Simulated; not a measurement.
**NS (doublet): PBE, BLYP, r2SCAN, B97M-V, PBE0, B3LYP, wB97M-V, B2PLYP over vertical spin and charge gaps, def2-QZVPP**

Aim: run NS (doublet) with these functionals over vertical spin and charge gaps, and hold them against the top wave-function level at the same points.

The runs use an electronic-structure code, Gaussian basis; def2-QZVPP, all electrons in the functionals, frozen cores in the correlation of double hybrids and RPA.

To be run: PBE, BLYP, r2SCAN, B97M-V, PBE0, B3LYP, wB97M-V, B2PLYP, at charge 0, doublet; charge 0, quartet; charge 1, singlet; charge 1, triplet.

2 further runs of the same task are left out: 2 set aside as unsound or not needed.

### 1 The system

The geometry is a PBE0/def2-TZVP stationary point (not a proven minimum).

2 atoms, charge 0, spin multiplicity 2.

Atoms are counted from 1 here; the program's logs count them from 0.

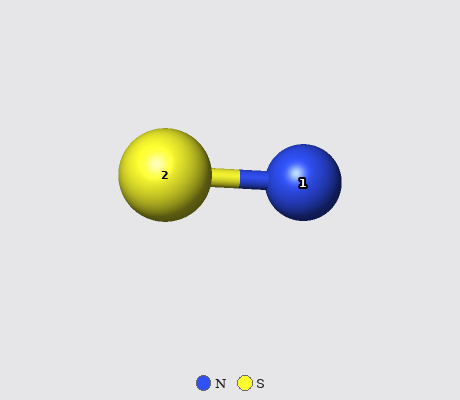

The structure; nitrogen blue, sulfur yellow; atoms are numbered from 1 in the order of the file.

No dispersion term is added; B97M-V, wB97M-V hold VV10 nonlocal correlation. B3LYP takes the VWN-RPA correlation.

The geometry shown and the zero of energy belong to the point charge 0, doublet. The yardstick, UCCSD(T), and other wave-function levels (R restricted, U unrestricted, valence and pair active spaces) come from earlier runs.

### 2 PBE, charge 0, doublet

The input, in.yaml:

```yaml
crystal:
  periodic: [false, false, false]
  atoms:
    - {symbol: N, position_ang: [0.000000, 0.000000, 0.000000]}
    - {symbol: S, position_ang: [0.000000, 0.000000, 1.485600]}
basis:
  gaussian: {orbitals: "def2-QZVPP.json"}
magnetization: {spin_polarized: true, initial_magnetization: 1}
hamiltonian: {xc: {name: PBE}}
output: {orbitals: {seedname: orbitals}}
```

Command:

```sh
$ dft run in.yaml --threads 1 --pin off --events-out ev --progress --plain --max-ram 2393MiB
```

Log (excerpt; [...] marks lines left out):

```text
Functional definition: PBE
  name "PBE"
  cite "Perdew, Burke & Ernzerhof, Phys. Rev. Lett. 77, 3865 (1996) doi:10.1103/PhysRevLett.77.3865"
  parent pbe
[...]
495 factors; their error is unknown
[...]
mean field -12318.38091676 eV, -452.6921489925 hartree, gradient 6.1e-6 eV, S^2 0.753601; 1 other end points of the search recorded, 0 dependent functions left out
reference -12318.38094553 eV, -452.6921500497 hartree; 12, 11 occupied and 115, 116 virtual orbitals, 495 factors
Total energy: -12318.38094553 eV, -452.6921500497 hartree
```

Run time: 2.3 s. Hardware: 1 thread of Arm Neoverse V1, shared host.

From the report: ⟨S²⟩ of the determinant 0.754 (pure doublet: 0.75).

### 3 PBE, charge 0, quartet

in.yaml, as its differences from that of step 2:

```diff
@@ -7,3 +7,3 @@
   gaussian: {orbitals: "def2-QZVPP.json"}
-magnetization: {spin_polarized: true, initial_magnetization: 1}
+magnetization: {spin_polarized: true, initial_magnetization: 3}
 hamiltonian: {xc: {name: PBE}}
```

Same command.

Log (excerpt; [...] marks lines left out):

```text
Functional definition: PBE
  name "PBE"
  cite "Perdew, Burke & Ernzerhof, Phys. Rev. Lett. 77, 3865 (1996) doi:10.1103/PhysRevLett.77.3865"
  parent pbe
[...]
495 factors; their error is unknown
[...]
mean field -12314.69539063 eV, -452.5567084054 hartree, gradient 3.6e-6 eV, S^2 3.759966; 4 other end points of the search recorded, 0 dependent functions left out
reference -12314.69541939 eV, -452.5567094623 hartree; 13, 10 occupied and 114, 117 virtual orbitals, 495 factors
Total energy: -12314.69541939 eV, -452.5567094623 hartree
```

Wall time 7 s (1 thread of Arm Neoverse V1, shared host).

From the report: ⟨S²⟩ of the determinant 3.760 (pure quartet: 3.75).

From charge 0, doublet: +3.686 eV.

### 4 PBE, charge 1, singlet

in.yaml, as its differences from that of step 3:

```diff
@@ -7,3 +7,4 @@
   gaussian: {orbitals: "def2-QZVPP.json"}
-magnetization: {spin_polarized: true, initial_magnetization: 3}
+total_charge: 1
+magnetization: {spin_polarized: true, initial_magnetization: 0}
 hamiltonian: {xc: {name: PBE}}
```

Launched as before.

Log (excerpt; [...] marks lines left out):

```text
Functional definition: PBE
  name "PBE"
  cite "Perdew, Burke & Ernzerhof, Phys. Rev. Lett. 77, 3865 (1996) doi:10.1103/PhysRevLett.77.3865"
  parent pbe
[...]
495 factors; their error is unknown
[...]
mean field -12309.35528960 eV, -452.3604633120 hartree, gradient 8.9e-6 eV, S^2 0.000000; 0 other end points of the search recorded, 0 dependent functions left out
reference -12309.35531834 eV, -452.3604643682 hartree; 11, 11 occupied and 116, 116 virtual orbitals, 495 factors
Total energy: -12309.35531834 eV, -452.3604643682 hartree
```

Run time: 1.6 s. Hardware: 1 thread of Arm Neoverse V1, shared host.

From the report: ⟨S²⟩ of the determinant 0.000 (pure singlet: 0.00).

From charge 0, doublet: +9.026 eV.

### 5 PBE, charge 1, triplet

in.yaml, as its differences from that of step 4:

```diff
@@ -8,3 +8,3 @@
 total_charge: 1
-magnetization: {spin_polarized: true, initial_magnetization: 0}
+magnetization: {spin_polarized: true, initial_magnetization: 2}
 hamiltonian: {xc: {name: PBE}}
```

Same command.

Log (excerpt; [...] marks lines left out):

```text
Functional definition: PBE
  name "PBE"
  cite "Perdew, Burke & Ernzerhof, Phys. Rev. Lett. 77, 3865 (1996) doi:10.1103/PhysRevLett.77.3865"
  parent pbe
[...]
495 factors; their error is unknown
[...]
mean field -12305.29427154 eV, -452.2112236510 hartree, gradient 9.7e-6 eV, S^2 2.006760; 13 other end points of the search recorded, 0 dependent functions left out
reference -12305.29430196 eV, -452.2112247689 hartree; 12, 10 occupied and 115, 117 virtual orbitals, 495 factors
Total energy: -12305.29430196 eV, -452.2112247689 hartree
```

It took 17 s on 1 thread of Arm Neoverse V1, shared host.

From the report: ⟨S²⟩ of the determinant 2.007 (pure triplet: 2.00).

From charge 0, doublet: +13.087 eV.

### 6 BLYP, charge 0, doublet

The input, in.yaml:

```yaml
crystal:
  periodic: [false, false, false]
  atoms:
    - {symbol: N, position_ang: [0.000000, 0.000000, 0.000000]}
    - {symbol: S, position_ang: [0.000000, 0.000000, 1.485600]}
basis:
  gaussian: {orbitals: "def2-QZVPP.json"}
magnetization: {spin_polarized: true, initial_magnetization: 1}
hamiltonian: {xc: {name: BLYP}}
```

Same command.

Log (excerpt; [...] marks lines left out):

```text
Functional definition: BLYP
  name "BLYP"
  cite "Becke, Phys. Rev. A 38, 3098 (1988) doi:10.1103/PhysRevA.38.3098"
  cite "Lee, Yang & Parr, Phys. Rev. B 37, 785 (1988) doi:10.1103/PhysRevB.37.785"
[...]
495 factors; their error is unknown
[...]
mean field -12324.64761190 eV, -452.9224457911 hartree, gradient 6.4e-5 eV, S^2 0.753650; 1 other end points of the search recorded, 0 dependent functions left out
reference -12324.64785445 eV, -452.9224547046 hartree; 12, 11 occupied and 115, 116 virtual orbitals, 495 factors
Total energy: -12324.64785445 eV, -452.9224547046 hartree
```

Wall time 2.4 s (1 thread of Arm Neoverse V1, shared host).

From the report: ⟨S²⟩ of the determinant 0.754 (pure doublet: 0.75).

### 7 BLYP, charge 0, quartet

in.yaml, as its differences from that of step 6:

```diff
@@ -7,3 +7,3 @@
   gaussian: {orbitals: "def2-QZVPP.json"}
-magnetization: {spin_polarized: true, initial_magnetization: 1}
+magnetization: {spin_polarized: true, initial_magnetization: 3}
 hamiltonian: {xc: {name: BLYP}}
```

Same command.

Log (excerpt; [...] marks lines left out):

```text
Functional definition: BLYP
  name "BLYP"
  cite "Becke, Phys. Rev. A 38, 3098 (1988) doi:10.1103/PhysRevA.38.3098"
  cite "Lee, Yang & Parr, Phys. Rev. B 37, 785 (1988) doi:10.1103/PhysRevB.37.785"
[...]
495 factors; their error is unknown
[...]
mean field -12320.88536385 eV, -452.7841857254 hartree, gradient 1.9e-6 eV, S^2 3.759173; 4 other end points of the search recorded, 0 dependent functions left out
reference -12320.88560226 eV, -452.7841944868 hartree; 13, 10 occupied and 114, 117 virtual orbitals, 495 factors
Total energy: -12320.88560226 eV, -452.7841944868 hartree
```

Wall time 7 s (1 thread of Arm Neoverse V1, shared host).

From the report: ⟨S²⟩ of the determinant 3.759 (pure quartet: 3.75).

From charge 0, doublet: +3.762 eV.

### 8 BLYP, charge 1, singlet

in.yaml, as its differences from that of step 7:

```diff
@@ -7,3 +7,4 @@
   gaussian: {orbitals: "def2-QZVPP.json"}
-magnetization: {spin_polarized: true, initial_magnetization: 3}
+total_charge: 1
+magnetization: {spin_polarized: true, initial_magnetization: 0}
 hamiltonian: {xc: {name: BLYP}}
```

Same command.

Log (excerpt; [...] marks lines left out):

```text
Functional definition: BLYP
  name "BLYP"
  cite "Becke, Phys. Rev. A 38, 3098 (1988) doi:10.1103/PhysRevA.38.3098"
  cite "Lee, Yang & Parr, Phys. Rev. B 37, 785 (1988) doi:10.1103/PhysRevB.37.785"
[...]
495 factors; their error is unknown
[...]
mean field -12315.74044473 eV, -452.5951134352 hartree, gradient 6.1e-6 eV, S^2 0.000000; 0 other end points of the search recorded, 0 dependent functions left out
reference -12315.74067546 eV, -452.5951219142 hartree; 11, 11 occupied and 116, 116 virtual orbitals, 495 factors
Total energy: -12315.74067546 eV, -452.5951219142 hartree
```

It took 2 s on 1 thread of Arm Neoverse V1, shared host.

From the report: ⟨S²⟩ of the determinant 0.000 (pure singlet: 0.00).

From charge 0, doublet: +8.907 eV.

### 9 BLYP, charge 1, triplet

in.yaml, as its differences from that of step 8:

```diff
@@ -8,3 +8,3 @@
 total_charge: 1
-magnetization: {spin_polarized: true, initial_magnetization: 0}
+magnetization: {spin_polarized: true, initial_magnetization: 2}
 hamiltonian: {xc: {name: BLYP}}
```

Launched as before.

Log (excerpt; [...] marks lines left out):

```text
Functional definition: BLYP
  name "BLYP"
  cite "Becke, Phys. Rev. A 38, 3098 (1988) doi:10.1103/PhysRevA.38.3098"
  cite "Lee, Yang & Parr, Phys. Rev. B 37, 785 (1988) doi:10.1103/PhysRevB.37.785"
[...]
495 factors; their error is unknown
[...]
mean field -12311.66882729 eV, -452.4454842539 hartree, gradient 9.3e-6 eV, S^2 2.006526; 14 other end points of the search recorded, 0 dependent functions left out
reference -12311.66905924 eV, -452.4454927782 hartree; 12, 10 occupied and 115, 117 virtual orbitals, 495 factors
Total energy: -12311.66905924 eV, -452.4454927782 hartree
```

It took 16 s on 1 thread of Arm Neoverse V1, shared host.

From the report: ⟨S²⟩ of the determinant 2.007 (pure triplet: 2.00).

From charge 0, doublet: +12.979 eV.

### 10 r2SCAN, charge 0, doublet

The input, in.yaml:

```yaml
crystal:
  periodic: [false, false, false]
  atoms:
    - {symbol: N, position_ang: [0.000000, 0.000000, 0.000000]}
    - {symbol: S, position_ang: [0.000000, 0.000000, 1.485600]}
basis:
  gaussian: {orbitals: "def2-QZVPP.json"}
magnetization: {spin_polarized: true, initial_magnetization: 1}
hamiltonian: {xc: {name: r2SCAN}}
```

The command is unchanged.

Log (excerpt; [...] marks lines left out):

```text
Functional definition: r2SCAN
  name "r2SCAN"
  cite "Furness, Kaplan, Ning, Perdew & Sun, J. Phys. Chem. Lett. 11, 8208 (2020) doi:10.1021/acs.jpclett.0c02405"
  cite "Furness, Kaplan, Ning, Perdew & Sun, J. Phys. Chem. Lett. 11, 9248 (2020) doi:10.1021/acs.jpclett.0c03077"
  parent r2scan
[...]
495 factors; their error is unknown
[...]
mean field -12322.95970111 eV, -452.8604162138 hartree, gradient 3.4e-5 eV, S^2 0.757926; 1 other end points of the search recorded, 0 dependent functions left out
reference -12322.95971100 eV, -452.8604165771 hartree; 12, 11 occupied and 115, 116 virtual orbitals, 495 factors
Total energy: -12322.95971100 eV, -452.8604165771 hartree
```

It took 5.5 s on 1 thread of Arm Neoverse V1, shared host.

From the report: ⟨S²⟩ of the determinant 0.758 (pure doublet: 0.75).

### 11 r2SCAN, charge 0, quartet

in.yaml, as its differences from that of step 10:

```diff
@@ -7,3 +7,3 @@
   gaussian: {orbitals: "def2-QZVPP.json"}
-magnetization: {spin_polarized: true, initial_magnetization: 1}
+magnetization: {spin_polarized: true, initial_magnetization: 3}
 hamiltonian: {xc: {name: r2SCAN}}
```

The command is unchanged.

Log (excerpt; [...] marks lines left out):

```text
Functional definition: r2SCAN
  name "r2SCAN"
  cite "Furness, Kaplan, Ning, Perdew & Sun, J. Phys. Chem. Lett. 11, 8208 (2020) doi:10.1021/acs.jpclett.0c02405"
  cite "Furness, Kaplan, Ning, Perdew & Sun, J. Phys. Chem. Lett. 11, 9248 (2020) doi:10.1021/acs.jpclett.0c03077"
  parent r2scan
[...]
495 factors; their error is unknown
[...]
mean field -12319.51132775 eV, -452.7336908301 hartree, gradient 5.9e-7 eV, S^2 3.772039; 4 other end points of the search recorded, 0 dependent functions left out
reference -12319.51133778 eV, -452.7336911988 hartree; 13, 10 occupied and 114, 117 virtual orbitals, 495 factors
Total energy: -12319.51133778 eV, -452.7336911988 hartree
```

Wall time 20 s (1 thread of Arm Neoverse V1, shared host).

From the report: ⟨S²⟩ of the determinant 3.772 (pure quartet: 3.75).

From charge 0, doublet: +3.448 eV.

### 12 r2SCAN, charge 1, singlet

in.yaml, as its differences from that of step 11:

```diff
@@ -7,3 +7,4 @@
   gaussian: {orbitals: "def2-QZVPP.json"}
-magnetization: {spin_polarized: true, initial_magnetization: 3}
+total_charge: 1
+magnetization: {spin_polarized: true, initial_magnetization: 0}
 hamiltonian: {xc: {name: r2SCAN}}
```

The command is unchanged.

Log (excerpt; [...] marks lines left out):

```text
Functional definition: r2SCAN
  name "r2SCAN"
  cite "Furness, Kaplan, Ning, Perdew & Sun, J. Phys. Chem. Lett. 11, 8208 (2020) doi:10.1021/acs.jpclett.0c02405"
  cite "Furness, Kaplan, Ning, Perdew & Sun, J. Phys. Chem. Lett. 11, 9248 (2020) doi:10.1021/acs.jpclett.0c03077"
  parent r2scan
[...]
495 factors; their error is unknown
[...]
mean field -12313.74068845 eV, -452.5216237472 hartree, gradient 1.4e-5 eV, S^2 0.000000; 1 other end points of the search recorded, 0 dependent functions left out
reference -12313.74069789 eV, -452.5216240941 hartree; 11, 11 occupied and 116, 116 virtual orbitals, 495 factors
Total energy: -12313.74069789 eV, -452.5216240941 hartree
```

Run time: 4 s. Hardware: 1 thread of Arm Neoverse V1, shared host.

From the report: ⟨S²⟩ of the determinant 0.000 (pure singlet: 0.00).

From charge 0, doublet: +9.219 eV.

### 13 r2SCAN, charge 1, triplet

in.yaml, as its differences from that of step 12:

```diff
@@ -8,3 +8,3 @@
 total_charge: 1
-magnetization: {spin_polarized: true, initial_magnetization: 0}
+magnetization: {spin_polarized: true, initial_magnetization: 2}
 hamiltonian: {xc: {name: r2SCAN}}
```

Same command.

Log (excerpt; [...] marks lines left out):

```text
Functional definition: r2SCAN
  name "r2SCAN"
  cite "Furness, Kaplan, Ning, Perdew & Sun, J. Phys. Chem. Lett. 11, 8208 (2020) doi:10.1021/acs.jpclett.0c02405"
  cite "Furness, Kaplan, Ning, Perdew & Sun, J. Phys. Chem. Lett. 11, 9248 (2020) doi:10.1021/acs.jpclett.0c03077"
  parent r2scan
[...]
495 factors; their error is unknown
[...]
mean field -12310.01277203 eV, -452.3846253459 hartree, gradient 3.5e-6 eV, S^2 2.013614; 9 other end points of the search recorded, 0 dependent functions left out
reference -12310.01278210 eV, -452.3846257157 hartree; 12, 10 occupied and 115, 117 virtual orbitals, 495 factors
Total energy: -12310.01278210 eV, -452.3846257157 hartree
```

Wall time 25 s (1 thread of Arm Neoverse V1, shared host).

From the report: ⟨S²⟩ of the determinant 2.014 (pure triplet: 2.00).

From charge 0, doublet: +12.947 eV.

[end of part 1 of 3]
